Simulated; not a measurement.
Run report: Ru$_{2}$F$_{3}$, single-point calculation

System: Ru$_{2}$F$_{3}$ (10 atoms in the cell).
Method: DFT PBE, scalar-relativistic, plane waves, PAW, spin-polarised.

The structure was made by swapping elements on the sites of another compound; it need not be a known phase. It belongs to a series of runs on one base structure; here: Ag replaced by Ru, lengths x 1.003, a random strain and shift of atoms within the space group. Figures and captions count atoms from 1; the log counts them from 0 in places.

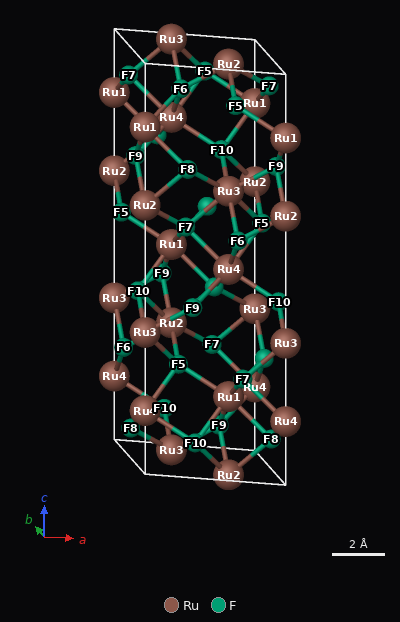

The input geometry (ball-and-stick view of the cell 3 times as large as that of the calculation, set on its symmetry axes, seen slightly off an axis; atoms are numbered from 1 in the order of the input).

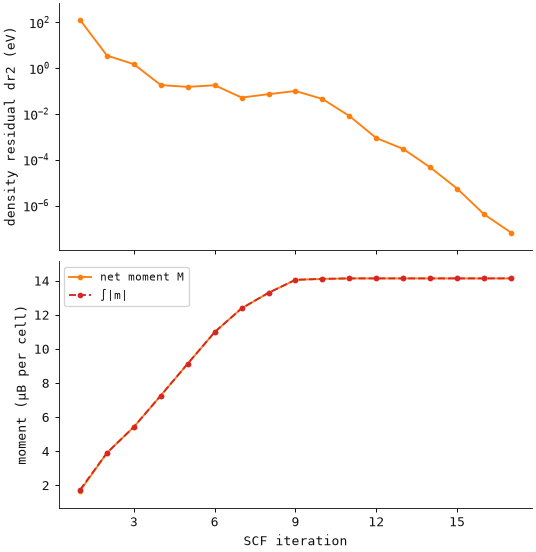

Convergence of the self-consistent field: density residual dr2 and magnetic moment against the SCF iteration. The residual falls almost steadily, with no more than small rises. The net moment goes from 1.7 to 14.1 μB per cell.

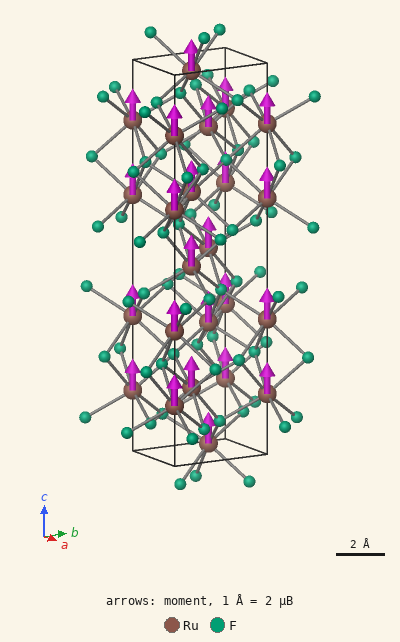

Magnetic moments of the sites as pink arrows (ball-and-stick view of the cell 3 times as large as that of the calculation, set on its symmetry axes, seen slightly off an axis; bonded neighbours outside the cell are drawn too); small moments hardly show. The run is collinear, so the axis drawn is arbitrary. Site moments: all 4 Ru atoms (2.67 μB); all 6 F atoms (0.18 μB). They are counted near the atoms and needn't add up to the moment of the cell. Atoms are counted from 1 in the order of the input.

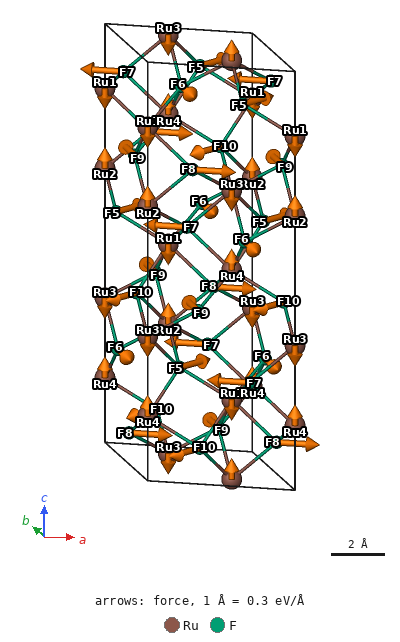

Forces on the atoms as orange arrows (ball-and-stick view of the cell 3 times as large as that of the calculation, set on its symmetry axes, seen slightly off an axis; atoms are numbered from 1 in the order of the input). The largest act on all 6 F atoms (0.51 eV/Å); all 4 Ru atoms (0.25 eV/Å). The geometry is not a stationary point of this energy.

These pictures come from the run below.

## Input file
```yaml
crystal:
  lattice:
    - [2.8687106099, 1.6562508428, 5.4739769874]
    - [-2.8687106099, 1.6562508428, 5.4739769874]
    - [0.0, -3.3125016857, 5.4739769874]
  atoms:
    - { symbol: Ru, position: [0.8452204538, 0.8452204538, 0.8452204538], spin: 1.0 }
    - { symbol: Ru, position: [0.6547795462, 0.6547795462, 0.6547795462], spin: 1.0 }
    - { symbol: Ru, position: [0.3452204538, 0.3452204538, 0.3452204538], spin: 1.0 }
    - { symbol: Ru, position: [0.1547795462, 0.1547795462, 0.1547795462], spin: 1.0 }
    - { symbol: F, position: [0.5543065086, 0.25, 0.9456934914] }
    - { symbol: F, position: [0.25, 0.9456934914, 0.5543065086] }
    - { symbol: F, position: [0.9456934914, 0.5543065086, 0.25] }
    - { symbol: F, position: [0.0543065086, 0.4456934914, 0.75] }
    - { symbol: F, position: [0.75, 0.0543065086, 0.4456934914] }
    - { symbol: F, position: [0.4456934914, 0.75, 0.0543065086] }
basis:
  ecutwfc: 420
kpoints:
  mp_grid: { grid: [6, 6, 6] }
hamiltonian:
  xc: pbe
scf:
  occupations: { method: gaussian, width: 0.1 }
  lower_state_search: "off"
output:
  forces: true
  stress: true
  eigenvalues: true
  populations: true
magnetization:
  spin_polarized: true
```

Command:
```bash
dft run input.yaml --threads 2 --pin off --max-ram 3584MiB --backend cpu --events-out ev --progress --plain --runs-dir out
```

## Log
```
Engine: dft, aarch64-unknown-linux-gnu
Pseudopotentials: kind: paw
Pseudopotential: Ru, paw, valence charge 16, recommended cutoff 420 eV (normal), Ru.paw
Pseudopotential: F, paw, valence charge 7, recommended cutoff 420 eV (normal), F.paw
Functional definition: PBE
  parameter kappa = 0.804
  parameter beta = 0.06672455060314922
  exchange = pbe_x(kappa = kappa, mu = beta*pi^2/3)
  correlation = pbe_c(beta = beta)
Crystal: 10 atoms, lattice volume = 156.051 Å³
Basis set: ecut = 420 eV, 3073 PW (Γ), exchange–correlation on 90×90×90 points (8 copies of the dense FFT grid, shifted against one another)
Bands: 66, of which v1, the nominal top of the filled ones, is band 53 counted from 1 (52 counted from 0)
Symmetry: 12 space group operations
Space group: R-3c (ITA 167), of the structure as read, at distance tolerance 5.4e-5 Å
Magnetic group: BNS 167.103 (UNI 1333), of the structure as read, at distance tolerance 5.4e-5 Å
k-points: 32 of 216
Non-local potential: Ru, projectors of the file, l = 0: 3, l = 1: 2, l = 2: 2, l = 3: 1
Non-local potential: F, projectors of the file, l = 0: 2, l = 1: 2, l = 2: 1
PAW form: soft (Blöchl's): semilocal exchange-correlation on the pseudo side does not see the compensation charge
PAW one-centre angular grid: Ru, 590 points (default); XC on 64 Gauss nodes
PAW one-centre angular grid: F, 110 points (default); XC on 64 Gauss nodes
Initial density: superposition of atomic densities (chi_scale 0.1, normalization cell, long waves kept (reshape's long-wave potential 0.03 eV rms))
Starting moments: Σ|m| = 4 μB on 4 of 10 sites
Initial wavefunctions: pseudopotential atomic-orbital guess
Functional: x = pbe(κ = 0.804, μ = 0.2195149727645171), c = pbe(β = 0.06672455060314922)
SCF iter   1: F=—  HF=-28366.548969 eV  |F-HF|=—  |Δ(HF+E_count)|=         —  Δρ=1.57e-1 (↑1.30e-1 ↓1.57e-1)  dr2=1.28e2  dr2_m=9.16e-1  M=1.667 μB ∫|m|=1.737 μB  β_m=0.30  ethr=3.10e-3  ⟨swp⟩=5.8  Hψ=14176  notcnv=0  defer=7
preconditioner: auto → Kerker (q_TF=auto, 2.558 Å⁻¹)  [metal: Δε(μ)=0.014 eV  Ē_g=8.889 eV  σ=0.100 eV  W_gap=0.08  n_scr=52 (ndim 8)  ℏωp=25.6 eV  f_vac=0.085  D(μ)=5.96/eV (n_scr^D=52)]
spin=Collinear: Kerker preconditioning applied to the charge; magnetization (m = ρ↑ − ρ↓) channel mixes plain (no charge-response kernel on spin).
SCF iter   2: F=—  HF=-28348.943814 eV  |F-HF|=—  |Δ(HF+E_count)|=    1.76e1  Δρ=4.40e-2 (↑3.56e-2 ↓4.40e-2)  dr2=3.57e0  dr2_m=1.53e-1  M=3.904 μB ∫|m|=3.905 μB  β_m=1.00  ethr=3.10e-3  ⟨swp⟩=3.4  Hψ=8984  notcnv=0  defer=335
SCF iter   3: F=—  HF=-28348.954384 eV  |F-HF|=—  |Δ(HF+E_count)|=   1.06e-2  Δρ=2.86e-2 (↑2.86e-2 ↓2.82e-2)  dr2=1.49e0  dr2_m=2.71e-1  M=5.429 μB ∫|m|=5.430 μB  β_m=1.00  ethr=3.10e-3  ⟨swp⟩=2.4  Hψ=5387  notcnv=0  defer=252
SCF iter   4: F=—  HF=-28349.184377 eV  |F-HF|=—  |Δ(HF+E_count)|=   2.30e-1  Δρ=1.75e-2 (↑1.49e-2 ↓1.75e-2)  dr2=1.83e-1  dr2_m=3.19e-1  M=7.268 μB ∫|m|=7.269 μB  β_m=1.00  ethr=1.41e-3  ⟨swp⟩=3.2  Hψ=8725  notcnv=0  defer=228
SCF iter   5: F=—  HF=-28349.430572 eV  |F-HF|=—  |Δ(HF+E_count)|=   2.46e-1  Δρ=1.74e-2 (↑1.74e-2 ↓1.73e-2)  dr2=1.53e-1  dr2_m=3.51e-1  M=9.140 μB ∫|m|=9.141 μB  β_m=1.00  ethr=1.72e-4  ⟨swp⟩=1.8  Hψ=6091  notcnv=0  defer=226
SCF iter   6: F=—  HF=-28349.680253 eV  |F-HF|=—  |Δ(HF+E_count)|=   2.50e-1  Δρ=1.95e-2 (↑1.95e-2 ↓1.63e-2)  dr2=1.80e-1  dr2_m=3.46e-1  M=10.991 μB ∫|m|=10.991 μB  β_m=1.00  ethr=1.45e-4  ⟨swp⟩=2.5  Hψ=6720  notcnv=0  defer=226
SCF iter   7: F=—  HF=-28349.893276 eV  |F-HF|=—  |Δ(HF+E_count)|=   2.13e-1  Δρ=1.25e-2 (↑1.25e-2 ↓1.12e-2)  dr2=5.23e-2  dr2_m=1.94e-1  M=12.386 μB ∫|m|=12.386 μB  β_m=1.00  ethr=1.45e-4  ⟨swp⟩=2.2  Hψ=7143  notcnv=0  defer=203
SCF iter   8: F=—  HF=-28350.141418 eV  |F-HF|=—  |Δ(HF+E_count)|=   2.48e-1  Δρ=1.03e-2 (↑1.03e-2 ↓1.00e-2)  dr2=7.35e-2  dr2_m=9.21e-2  M=13.296 μB ∫|m|=13.296 μB  β_m=1.00  ethr=4.93e-5  ⟨swp⟩=2.0  Hψ=6878  notcnv=0  defer=210
SCF iter   9: F=—  HF=-28350.353474 eV  |F-HF|=—  |Δ(HF+E_count)|=   2.12e-1  Δρ=1.04e-2 (↑1.04e-2 ↓9.06e-3)  dr2=1.01e-1  dr2_m=7.16e-2  M=14.058 μB ∫|m|=14.058 μB  β_m=0.30  ethr=4.93e-5  ⟨swp⟩=2.5  Hψ=7411  notcnv=0  defer=210
Mixer restart at iter 9: flushing history
spin-set hold released at iteration 9 (site moments contracting): the magnetisation degrees of freedom join the quasi-Newton model from the next iteration; the mixer history was flushed
SCF iter  10: F=—  HF=-28350.492819 eV  |F-HF|=—  |Δ(HF+E_count)|=   1.39e-1  Δρ=8.03e-3 (↑8.03e-3 ↓6.88e-3)  dr2=4.54e-2  dr2_m=4.58e-2  M=14.112 μB ∫|m|=14.112 μB  β_m=0.65  ethr=4.93e-5  ⟨swp⟩=2.1  Hψ=6581  notcnv=0  defer=234
SCF iter  11: F=—  HF=-28350.648756 eV  |F-HF|=—  |Δ(HF+E_count)|=   1.56e-1  Δρ=1.46e-3 (↑1.24e-3 ↓1.46e-3)  dr2=8.21e-3  dr2_m=2.72e-4  M=14.140 μB ∫|m|=14.141 μB  β_m=0.60  ethr=4.28e-5  ⟨swp⟩=2.0  Hψ=7081  notcnv=0  defer=234
SCF iter  12: F=—  HF=-28350.647706 eV  |F-HF|=—  |Δ(HF+E_count)|=   1.05e-3  Δρ=6.07e-4 (↑3.89e-4 ↓6.07e-4)  dr2=8.93e-4  dr2_m=1.22e-4  M=14.140 μB ∫|m|=14.141 μB  β_m=0.80  ethr=7.75e-6  ⟨swp⟩=2.1  Hψ=6143  notcnv=0  defer=234
SCF iter  13: F=—  HF=-28350.648687 eV  |F-HF|=—  |Δ(HF+E_count)|=   9.81e-4  Δρ=2.73e-4 (↑2.73e-4 ↓2.58e-4)  dr2=2.98e-4  dr2_m=5.33e-5  M=14.140 μB ∫|m|=14.140 μB  β_m=0.88  ethr=8.42e-7  ⟨swp⟩=2.0  Hψ=6481  notcnv=0  defer=234
SCF iter  14: F=—  HF=-28350.648968 eV  |F-HF|=—  |Δ(HF+E_count)|=   2.81e-4  Δρ=6.73e-5 (↑6.73e-5 ↓5.24e-5)  dr2=4.70e-5  dr2_m=9.77e-7  M=14.140 μB ∫|m|=14.141 μB  β_m=0.94  ethr=2.81e-7  ⟨swp⟩=2.0  Hψ=5886  notcnv=0  defer=234
SCF iter  15: F=—  HF=-28350.649184 eV  |F-HF|=—  |Δ(HF+E_count)|=   2.15e-4  Δρ=3.51e-5 (↑2.63e-5 ↓3.51e-5)  dr2=5.57e-6  dr2_m=7.11e-7  M=14.140 μB ∫|m|=14.141 μB  β_m=0.97  ethr=4.43e-8  ⟨swp⟩=2.0  Hψ=6237  notcnv=0  defer=245
SCF iter  16: F=—  HF=-28350.649188 eV  |F-HF|=—  |Δ(HF+E_count)|=   4.65e-6  Δρ=1.11e-5 (↑6.66e-6 ↓1.11e-5)  dr2=4.20e-7  dr2_m=2.82e-8  M=14.140 μB ∫|m|=14.141 μB  β_m=0.99  ethr=5.25e-9  ⟨swp⟩=2.0  Hψ=6068  notcnv=0  defer=245
SCF iter  17: F=-28350.649189 eV  HF=-28350.649189 eV  |F-HF|=8.15e-8  |Δ(HF+E_count)|=   3.26e-7  Δρ=4.49e-6 (↑3.04e-6 ↓4.49e-6)  dr2=6.69e-8  dr2_m=7.40e-9  M=14.140 μB ∫|m|=14.141 μB  ethr=9.43e-11  ⟨swp⟩=9.3  Hψ=17795  notcnv=0
SCF 1 converged in 17 iterations: F = -28350.649189 eV  dr2 = 6.69e-8
  greatest PAW one-centre occupation: 1.002 electrons in one spin orbital (limit 2), on the Ru atom at site 3 (counted from 0), in its partial waves of l = 0
SCF converged after 17 iterations
Magnetization: 14.1396 μB (60.0698 up, 45.9302 down)
Absolute magnetization: 14.1405 μB (∫|ρ↑−ρ↓|, with the PAW one-centre terms)
Spin contamination: 0.0212 ħ² per cell (⟨S²⟩ above its minimum at these occupations)
Per-site moments (μB) at R_I (Å): [(2.6677793831981136, 0.956821287438616), (2.66777938319811, 0.9568212874386156), (2.6677793831981096, 0.9568212874386155), (2.6677793831981123, 0.9568212874386155), (0.17755940023339054, 0.956821287438616), (0.1775594002333905, 0.9568212874386156), (0.17755940023339076, 0.9568212874386158), (0.17755940023339006, 0.9568212874386155), (0.1775594002333905, 0.9568212874386156), (0.17755940023339045, 0.9568212874386155)]
Free energy (F): -28350.649189 eV
Harris-Foulkes:  -28350.649189 eV  (|F-HF|=8.15e-8)
Internal energy: -28350.618913 eV  (E = F + TS)
E sigma→0 (E₀):  -28350.634051 eV
Entropy (-TS):   -0.030275 eV (-3.028 meV/atom)
Fermi energy:    9.214888 eV
--- Per-component energies (eV) ---
  E_band       = -1179.010294
  E_kinetic    = 3285.349122
  E_local      = -11751.763762  (includes V_loc(G=0)·N_el)
  E_nonlocal   = 1854.120739
  E_hartree    = 4140.271560
  E_xc         = -1222.138429
  E_vxc        = -1544.274938  (∫ρ·V_xc dr)
  E_paw        = -15060.895155  (= ΣΔE_a)
  E_vpaw       = -1302.995045  (= ΣTr[D̂ρ^β])
  E_aug_tail   = 0.011938  (compensation charges beyond the density's cutoff)
  E_ewald      = -9595.574926
  E_smearing   = -0.030275  (= −TS)
  E_closure    = -0.000000  (closes the sum)
  Σ components = -28350.649189   (vs F -28350.649189, Δ=0.00e0)
--- Forces (eV/Å), atoms counted from 1 ---
  atom   1  Ru     0.00000000     0.00000000    -0.25143616
  atom   2  Ru    -0.00000000    -0.00000000     0.25143616
  atom   3  Ru     0.00000000     0.00000000    -0.25143616
  atom   4  Ru     0.00000000    -0.00000000     0.25143616
  atom   5  F      0.25596408     0.44334278     0.00000000
  atom   6  F      0.25596408    -0.44334278    -0.00000000
  atom   7  F     -0.51192815     0.00000000     0.00000000
  atom   8  F      0.51192815    -0.00000000     0.00000000
  atom   9  F     -0.25596408     0.44334278     0.00000000
  atom  10  F     -0.25596408    -0.44334278    -0.00000000
  max |Σ_I F_I| component: 5.55e-17 eV/Å
--- Stress (GPa, compression-positive) ---
       -0.276913       0.000000      -0.000000
        0.000000      -0.276913      -0.000000
       -0.000000      -0.000000       4.293584
  P = ⅓ Tr σ = 1.2466 GPa (12.466 kbar)
--- Band table (eV; the first three rows and the last of 64) ---
  k-point 0 ↑: bands = ["-64.3930", "-64.3887", "-64.3883", "-64.3843", "-34.5990", "-34.5840", "-34.5311", "-34.5264", "-34.4942", "-34.4942", "-34.4857", "-34.4857", "-34.4517", "-34.4517", "-34.4507", "-34.4507", "-15.4805", "-15.2401", "-15.2401", "-15.2283", "-15.1975", "-15.1975", "1.4660", "1.8369", "1.9384", "1.9384", "2.0216", "2.0216", "2.3882", "2.3882", "2.4528", "2.5682", "2.5682", "3.1215", "3.1318", "3.3567", "3.3567", "3.5652", "3.6230", "3.6230", "6.4445", "6.8638", "6.8638", "7.0696", "7.0696", "7.1313", "7.2190", "7.2190", "7.3694", "7.3694", "7.6275", "7.6482", "7.6482", "7.7938", "7.9974", "7.9974", "8.4812", "8.7996", "8.7996", "8.9885", "8.9885", "13.7945", "14.5394", "15.8339", "16.0005", "16.1851"]
  k-point 1 ↑: bands = ["-64.3927", "-64.3889", "-64.3882", "-64.3846", "-34.5978", "-34.5848", "-34.5311", "-34.5271", "-34.4942", "-34.4927", "-34.4870", "-34.4834", "-34.4546", "-34.4517", "-34.4508", "-34.4501", "-15.4593", "-15.2409", "-15.2395", "-15.2341", "-15.2078", "-15.2027", "1.5222", "1.7871", "1.9581", "1.9926", "2.0407", "2.0552", "2.3151", "2.3972", "2.4786", "2.4928", "2.6544", "2.9998", "3.1954", "3.3697", "3.3756", "3.4431", "3.5673", "3.5943", "6.4355", "6.7762", "6.8796", "7.0236", "7.1152", "7.2022", "7.2396", "7.2796", "7.4134", "7.4680", "7.5905", "7.6040", "7.6907", "7.7579", "8.0450", "8.0808", "8.6790", "8.6925", "8.8737", "8.9200", "8.9352", "13.9021", "14.2205", "15.1047", "15.2137", "15.8148"]
  k-point 2 ↑: bands = ["-64.3919", "-64.3896", "-64.3875", "-64.3854", "-34.5947", "-34.5871", "-34.5309", "-34.5286", "-34.4940", "-34.4906", "-34.4871", "-34.4787", "-34.4606", "-34.4550", "-34.4492", "-34.4489", "-15.4031", "-15.2689", "-15.2373", "-15.2362", "-15.2240", "-15.2151", "1.6422", "1.8001", "1.8880", "2.0797", "2.0981", "2.1813", "2.1948", "2.4238", "2.4240", "2.6212", "2.6583", "2.7951", "3.1424", "3.1444", "3.3218", "3.4005", "3.5860", "3.6070", "6.4411", "6.6136", "6.9352", "6.9755", "7.1731", "7.1835", "7.3859", "7.4315", "7.4613", "7.4878", "7.6591", "7.6800", "7.8316", "7.8327", "8.0810", "8.2409", "8.4455", "8.4725", "8.5914", "8.7336", "9.8981", "12.7108", "14.0383", "14.5363", "15.3284", "15.4081"]
  k-point 31 ↓: bands = ["-62.1341", "-62.1341", "-62.1278", "-62.1278", "-32.1539", "-32.1539", "-32.1135", "-32.1135", "-32.1135", "-32.1135", "-32.0911", "-32.0911", "-32.0688", "-32.0688", "-32.0688", "-32.0688", "-15.0457", "-15.0457", "-14.9054", "-14.9054", "-14.9054", "-14.9054", "2.4638", "2.4638", "2.5833", "2.5833", "2.5833", "2.5833", "2.6650", "2.6650", "3.0009", "3.0009", "3.0009", "3.0009", "3.6609", "3.6609", "3.8034", "3.8034", "3.8034", "3.8034", "8.8424", "8.8424", "9.0453", "9.0453", "9.0453", "9.0453", "9.2476", "9.2476", "9.2476", "9.2476", "9.6437", "9.6437", "10.5265", "10.5265", "10.5265", "10.5265", "11.0051", "11.0051", "11.0051", "11.0051", "11.3120", "11.3120", "16.4162", "16.4162", "16.9163", "16.9163"]
--- Löwdin populations: 10 sites ---
  site symbol       q [e]    m [muB]
     0     Ru     15.0757     3.2396
     1     Ru     15.0757     3.2396
     2     Ru     15.0757     3.2396
     3     Ru     15.0757     3.2396
     4      F      7.5604     0.1843
     5      F      7.5604     0.1843
     6      F      7.5604     0.1843
     7      F      7.5604     0.1843
     8      F      7.5604     0.1843
     9      F      7.5604     0.1843
  spilling = 0.003161 (of n_electrons = 106.000000)
```

## File populations.tsv
```
# site	symbol	l	j	q_up	q_dn
# orbitals = lowdin
# n_electrons = 106.000000
# spilling = 0.003161
0	Ru	0_4S	-	0.996456	0.995859
0	Ru	0_5S	-	0.194044	0.150396
0	Ru	1_4P	-	2.998797	2.998196
0	Ru	2_4D	-	4.968346	1.773590
1	Ru	0_4S	-	0.996456	0.995859
1	Ru	0_5S	-	0.194044	0.150396
1	Ru	1_4P	-	2.998797	2.998196
1	Ru	2_4D	-	4.968346	1.773590
2	Ru	0_4S	-	0.996456	0.995859
2	Ru	0_5S	-	0.194044	0.150396
2	Ru	1_4P	-	2.998797	2.998196
2	Ru	2_4D	-	4.968346	1.773590
3	Ru	0_4S	-	0.996456	0.995859
3	Ru	0_5S	-	0.194044	0.150396
3	Ru	1_4P	-	2.998797	2.998196
3	Ru	2_4D	-	4.968346	1.773590
4	F	0_2S	-	0.976737	0.951996
4	F	1_2P	-	2.895616	2.736010
5	F	0_2S	-	0.976737	0.951996
5	F	1_2P	-	2.895616	2.736010
6	F	0_2S	-	0.976737	0.951996
6	F	1_2P	-	2.895616	2.736010
7	F	0_2S	-	0.976737	0.951996
7	F	1_2P	-	2.895616	2.736010
8	F	0_2S	-	0.976737	0.951996
8	F	1_2P	-	2.895616	2.736010
9	F	0_2S	-	0.976737	0.951996
9	F	1_2P	-	2.895616	2.736010
```

## Summary

| quantity | value |
| --- | --- |
| outcome | converged |
| space group (tolerance 0.01 Å) | R-3c (167) |
| electrons treated | 106 |
| free energy | −28350.6492 eV |
| Fermi energy | 9.215 eV |
| gap on the k-point mesh | none (metallic) |
| net moment of the cell | 14.14 μB |
| integrated absolute moment | 14.14 μB |
| pressure | 1.25 GPa |
| largest force (length of the vector) | 0.512 eV/Å |
| hardware | 2 threads of Arm Neoverse V2, 112 GiB of memory available, shared host |
| wall time | 32 s (CPU time 62 s) |
| peak memory | 0.75 GiB |
